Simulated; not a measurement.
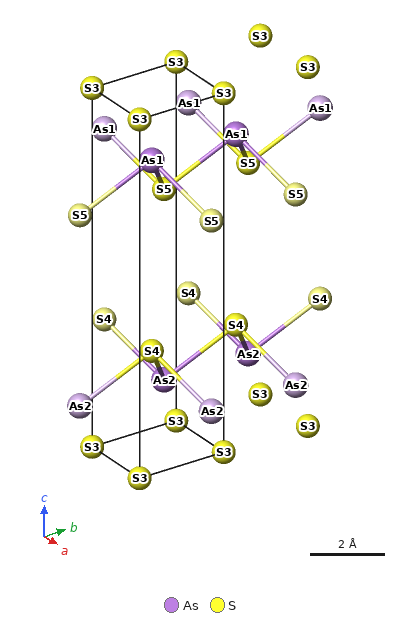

Figure 1. The structure (ball-and-stick view of the cell of the calculation, repeated 1 × 2 × 1, seen slightly off an axis; neighbours outside the cell are drawn fainter; atoms are numbered from 1 in the order of the input).

**As₂S₃: a changed input and its effect**

System: As₂S₃ (P-3m1, 5 atoms in the cell).
Method of run 1: DFT, PBE, plane waves, PAW, no spin polarisation.

The structure was made by a generator, so it may or may not be a known phase. Text and figures count atoms from 1; the logs count them from 0 in places.

## The input, run 1
```yaml
crystal:
  lattice:
    - [3.643437678, 0.0, 0.0]
    - [-1.821718839, 3.1553095862, 0.0]
    - [0.0, 0.0, 10.1397400971]
  atoms:
    - { symbol: As, position: [0.6666666667, 0.3333333333, 0.8325080978] }
    - { symbol: As, position: [0.3333333333, 0.6666666667, 0.1674919022] }
    - { symbol: S, position: [0.0, 0.0, 0.0] }
    - { symbol: S, position: [0.6666666667, 0.3333333333, 0.3013729288] }
    - { symbol: S, position: [0.3333333333, 0.6666666667, 0.6986270712] }
basis:
  ecutwfc: "44.1 Ry"
kpoints:
  mp_grid: { grid: [12, 12, 4] }
hamiltonian:
  xc: pbe
scf:
  occupations: { method: gaussian, width: 0.02 }
output:
  forces: true
  eigenvalues: true
  stress: true
```

Command:
```bash
dft run input.yaml --threads 1 --pin off --max-ram 2560MiB --backend cpu --events-out ev --progress --plain --runs-dir out
```

Hardware: 1 thread of Arm Neoverse V2, 24 GiB of memory available, shared host.

## Output, shortened to warnings, some set-up lines, iterations and results (run 1)
```
Basis set: ecut = 600.0110667240353 eV, 3887 PW (Γ), exchange–correlation on 60×60×180 points (8 copies of the dense FFT grid, shifted against one another)
Symmetry: 12 space group operations
k-points: 69 of 576
Initial density: superposition of atomic densities (neutral atoms: chi_scale 0, normalization atom), corrected by the library's trained network
[...]
SCF iter   1: F=—  HF=-12418.813551 eV  |F-HF|=—  |Δ(HF+E_count)|=         —  Δρ=2.05e-3  dr2=2.95e-2  ethr=1.77e-3  ⟨swp⟩=6.7  Hψ=8929  notcnv=0
SCF iter   2: F=—  HF=-12418.810529 eV  |F-HF|=—  |Δ(HF+E_count)|=   3.02e-3  Δρ=1.06e-3  dr2=2.89e-3  ethr=6.14e-5  ⟨swp⟩=2.7  Hψ=3027  notcnv=0  defer=69
SCF iter   3: F=—  HF=-12418.810395 eV  |F-HF|=—  |Δ(HF+E_count)|=   1.34e-4  Δρ=4.66e-4  dr2=2.49e-4  ethr=6.02e-6  ⟨swp⟩=2.0  Hψ=2242  notcnv=0
SCF iter   4: F=—  HF=-12418.810637 eV  |F-HF|=—  |Δ(HF+E_count)|=   2.43e-4  Δρ=9.23e-5  dr2=2.00e-5  ethr=5.18e-7  ⟨swp⟩=2.4  Hψ=2939  notcnv=0
SCF iter   5: F=—  HF=-12418.810685 eV  |F-HF|=—  |Δ(HF+E_count)|=   4.74e-5  Δρ=3.07e-5  dr2=3.91e-6  ethr=4.16e-8  ⟨swp⟩=2.0  Hψ=3588  notcnv=0
SCF iter   6: F=—  HF=-12418.810685 eV  |F-HF|=—  |Δ(HF+E_count)|=   7.55e-7  Δρ=1.94e-5  dr2=8.05e-7  ethr=8.15e-9  ⟨swp⟩=2.0  Hψ=3588  notcnv=0
SCF iter   7: F=—  HF=-12418.810686 eV  |F-HF|=—  |Δ(HF+E_count)|=   7.35e-7  Δρ=5.99e-6  dr2=1.00e-7  ethr=2.08e-10  ⟨swp⟩=3.0  Hψ=8115  notcnv=0
SCF iter   8: F=-12418.810686 eV  HF=-12418.810686 eV  |F-HF|=6.72e-9  |Δ(HF+E_count)|=   9.07e-8  Δρ=2.32e-6  dr2=8.77e-9  ethr=2.08e-10  ⟨swp⟩=5.0  Hψ=7024  notcnv=0
SCF 1 converged in 8 iterations: F = -12418.810686 eV  dr2 = 8.77e-9
SCF converged after 8 iterations
Free energy (F): -12418.810686 eV
Harris-Foulkes:  -12418.810686 eV  (|F-HF|=6.72e-9)
Internal energy: -12418.810686 eV  (E = F + TS)
E sigma→0 (E₀):  -12418.810686 eV
Fermi energy:    6.471863 eV
--- Per-component energies (eV) ---
  E_band       = -605.409023
  E_kinetic    = 518.550688
  E_local      = -6298.341622  (includes V_loc(G=0)·N_el)
  E_nonlocal   = -1255.126127
  E_hartree    = 3196.857302
  E_xc         = -447.914925
  E_vxc        = -417.996408  (∫ρ·V_xc dr)
  E_paw        = -5468.132908  (= ΣΔE_a)
  E_vpaw       = 453.787786  (= ΣTr[D̂ρ^β])
  E_aug_tail   = -0.000008  (compensation charges beyond the density's cutoff)
  E_ewald      = -2664.703086
  E_smearing   = -0.000000  (= −TS)
  E_closure    = 0.000000  (closes the sum)
  Σ components = -12418.810686   (vs F -12418.810686, Δ=0.00e0)
--- Forces (eV/Å), atoms counted from 1 ---
  atom   1  As     0.00000000     0.00000000    -0.00198594
  atom   2  As     0.00000000    -0.00000000     0.00198594
  atom   3  S      0.00000000     0.00000000     0.00000000
  atom   4  S     -0.00000000     0.00000000    -0.00123867
  atom   5  S      0.00000000    -0.00000000     0.00123867
  max |Σ_I F_I| component: 2.02e-17 eV/Å
--- Stress (GPa, compression-positive) ---
        0.000781       0.000000       0.000000
        0.000000       0.000781      -0.000000
        0.000000      -0.000000      -0.000732
  P = ⅓ Tr σ = 0.0003 GPa (0.003 kbar)
```

The input of run 2 differs as follows (lines with − go, lines with + come):
```diff
-    - [3.643437678, 0.0, 0.0]
-    - [-1.821718839, 3.1553095862, 0.0]
-    - [0.0, 0.0, 10.1397400971]
+    - [3.6391198234, 0.0, 0.0]
+    - [-1.8195599117, 3.1515702145, 0.0]
+    - [0.0, 0.0, 9.8589017059]
-    - { symbol: As, position: [0.6666666667, 0.3333333333, 0.8325080978] }
-    - { symbol: As, position: [0.3333333333, 0.6666666667, 0.1674919022] }
+    - { symbol: As, position: [0.6666666667, 0.3333333333, 0.8275910044] }
+    - { symbol: As, position: [0.3333333333, 0.6666666667, 0.1724089956] }
-    - { symbol: S, position: [0.6666666667, 0.3333333333, 0.3013729288] }
-    - { symbol: S, position: [0.3333333333, 0.6666666667, 0.6986270712] }
+    - { symbol: S, position: [0.6666666667, 0.3333333333, 0.310203374] }
+    - { symbol: S, position: [0.3333333333, 0.6666666667, 0.689796626] }
-  ecutwfc: "44.1 Ry"
+  ecutwfc: 420
+  precision: f64
+  eigensolver: { kind: davidson }
+  initial_density: { chi_scale: 0.3 }
+  n_extra_bands: 2
```

Predict how the results change.

With the same functional and potentials, run 2 lies 0.8 meV per atom higher (other lines of the input change too). The pressure goes from 0.00 to 0.15 GPa. The volume per atom goes from 23.31 to 22.61 Å³. The SCF takes 11 iterations against 8. The plane waves at Γ go from 3887 to 2217. The two runs start from different initial densities, which also moves the count.

## Output, shortened to warnings, some set-up lines, iterations and results (run 2)
```
Basis set: ecut = 420 eV, 2217 PW (Γ), exchange–correlation on 50×50×144 points (8 copies of the dense FFT grid, shifted against one another)
Symmetry: 12 space group operations
k-points: 69 of 576
Initial density: superposition of atomic densities (chi_scale 0.3, normalization cell, long waves kept whole (reshape's long-wave potential 1.08 eV rms))
[...]
SCF iter   1: F=—  HF=-12421.329651 eV  |F-HF|=—  |Δ(HF+E_count)|=         —  Δρ=5.81e-2  dr2=2.39e1  ethr=1.00e-1  ⟨swp⟩=4.0  Hψ=4779  notcnv=0
SCF iter   2: F=—  HF=-12419.203651 eV  |F-HF|=—  |Δ(HF+E_count)|=    2.13e0  Δρ=2.76e-2  dr2=1.80e0  ethr=3.63e-3  ⟨swp⟩=2.9  Hψ=8075  notcnv=0
SCF iter   3: F=—  HF=-12418.872198 eV  |F-HF|=—  |Δ(HF+E_count)|=   3.31e-1  Δρ=1.26e-2  dr2=2.47e-1  ethr=3.63e-3  ⟨swp⟩=3.6  Hψ=3976  notcnv=0
SCF iter   4: F=—  HF=-12418.815338 eV  |F-HF|=—  |Δ(HF+E_count)|=   5.69e-2  Δρ=4.21e-3  dr2=6.19e-2  ethr=5.15e-4  ⟨swp⟩=4.0  Hψ=4615  notcnv=0  defer=16
SCF iter   5: F=—  HF=-12418.804840 eV  |F-HF|=—  |Δ(HF+E_count)|=   1.05e-2  Δρ=1.66e-3  dr2=1.09e-2  ethr=1.29e-4  ⟨swp⟩=3.6  Hψ=4109  notcnv=0  defer=19
SCF iter   6: F=—  HF=-12418.805875 eV  |F-HF|=—  |Δ(HF+E_count)|=   1.04e-3  Δρ=7.55e-4  dr2=1.43e-3  ethr=2.27e-5  ⟨swp⟩=4.2  Hψ=4773  notcnv=0  defer=5
SCF iter   7: F=—  HF=-12418.806502 eV  |F-HF|=—  |Δ(HF+E_count)|=   6.27e-4  Δρ=3.51e-4  dr2=3.70e-4  ethr=2.99e-6  ⟨swp⟩=4.0  Hψ=4461  notcnv=0  defer=2
SCF iter   8: F=—  HF=-12418.806633 eV  |F-HF|=—  |Δ(HF+E_count)|=   1.30e-4  Δρ=1.47e-4  dr2=1.21e-4  ethr=7.70e-7  ⟨swp⟩=4.0  Hψ=4438  notcnv=0  defer=2
SCF iter   9: F=—  HF=-12418.806641 eV  |F-HF|=—  |Δ(HF+E_count)|=   8.17e-6  Δρ=4.20e-5  dr2=7.60e-6  ethr=2.51e-7  ⟨swp⟩=3.2  Hψ=3802  notcnv=0  defer=1
SCF iter  10: F=—  HF=-12418.806659 eV  |F-HF|=—  |Δ(HF+E_count)|=   1.79e-5  Δρ=1.40e-5  dr2=2.57e-7  ethr=1.58e-8  ⟨swp⟩=4.3  Hψ=5280  notcnv=0
SCF iter  11: F=-12418.806659 eV  HF=-12418.806659 eV  |F-HF|=3.36e-9  |Δ(HF+E_count)|=   2.40e-7  Δρ=2.95e-6  dr2=2.02e-8  ethr=5.35e-10  ⟨swp⟩=4.0  Hψ=5376  notcnv=0
SCF 1 converged in 11 iterations: F = -12418.806659 eV  dr2 = 2.02e-8
  Residual-converged pass: ⟨swp⟩=3.7  Hψ=4623  notcnv=0  max |occ|·‖R‖ = 6.6e-6 eV (tolerance 6.7e-6 eV)  dr2=2.08e-8  dr2_onsite=5.79e-9  max |Δocc| = 9.4e-236
SCF converged after 11 iterations
Free energy (F): -12418.806659 eV
Harris-Foulkes:  -12418.806659 eV  (|F-HF|=3.36e-9)
Internal energy: -12418.806659 eV  (E = F + TS)
E sigma→0 (E₀):  -12418.806659 eV
Fermi energy:    6.853099 eV
--- Per-component energies (eV) ---
  E_band       = -587.849593
  E_kinetic    = 518.766044
  E_local      = -5879.915109  (includes V_loc(G=0)·N_el)
  E_nonlocal   = -1255.300930
  E_hartree    = 2996.293849
  E_xc         = -448.011852
  E_vxc        = -418.127608  (∫ρ·V_xc dr)
  E_paw        = -5467.971362  (= ΣΔE_a)
  E_vpaw       = 454.134564  (= ΣTr[D̂ρ^β])
  E_aug_tail   = 0.000020  (compensation charges beyond the density's cutoff)
  E_ewald      = -2882.667319
  E_smearing   = -0.000000  (= −TS)
  E_closure    = -0.000000  (closes the sum)
  Σ components = -12418.806659   (vs F -12418.806659, Δ=0.00e0)
--- Forces (eV/Å), atoms counted from 1 ---
  atom   1  As     0.00000000     0.00000000     0.00820096
  atom   2  As     0.00000000    -0.00000000    -0.00820096
  atom   3  S     -0.00000000     0.00000000     0.00000000
  atom   4  S     -0.00000000     0.00000000    -0.00075620
  atom   5  S      0.00000000    -0.00000000     0.00075620
  max |Σ_I F_I| component: 2.31e-18 eV/Å
--- Stress (GPa, compression-positive) ---
        0.188362       0.000000       0.000000
        0.000000       0.188362       0.000000
        0.000000       0.000000       0.082725
  P = ⅓ Tr σ = 0.1531 GPa (1.531 kbar)
```

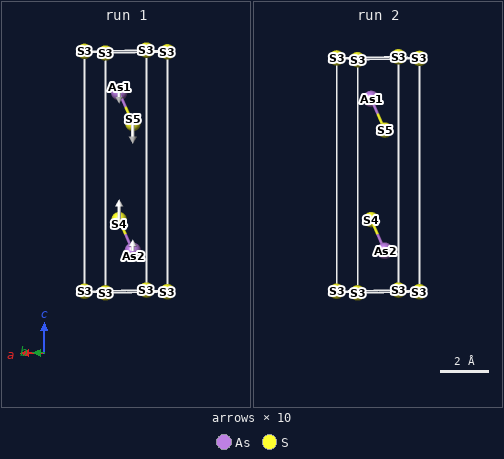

Figure 2. The two input geometries at one scale (ball-and-stick view of the cell of the calculation, seen at an oblique angle). The white arrows on the first give the shifts of the atoms relative to the cell, with their mean removed, magnified 10 times. The largest moves relative to the cell, 0.087 Å, are those of S4 and S5. Largest moves by element: S 0.087 Å, As 0.048 Å. (The mean shift of all atoms is removed.) The drawn cell changes as follows: a = b 3.643 → 3.639 Å (−0.1 %), c 10.140 → 9.859 Å (−2.8 %); the volume changes by −3.0 %.

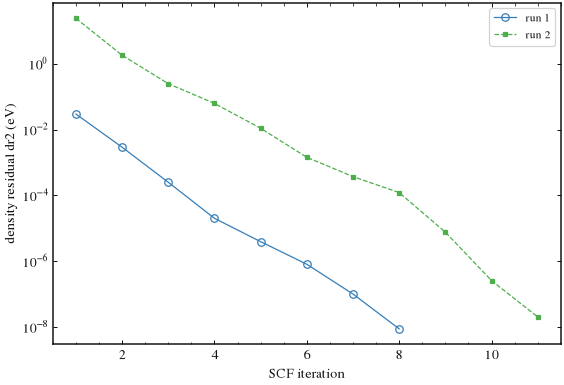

Figure 3. Convergence of the two runs: density residual dr2 against the SCF iteration. Run 1 takes 8 iterations in all, and run 2 takes 11.

## The two runs side by side

```tsv
quantity	run 1	run 2
outcome	converged	converged
free energy per atom (eV)	−2483.7621	−2483.7613
gap on the mesh (eV)	0.92	0.92
pressure (GPa)	0.00	0.15
volume per atom (Å³)	23.31	22.61
largest force (eV/Å)	0.002	0.008
SCF iterations	8	11
irreducible k-points	69	69
plane waves at Γ	3887	2217
wall time (shared host)	19 s	17 s
```
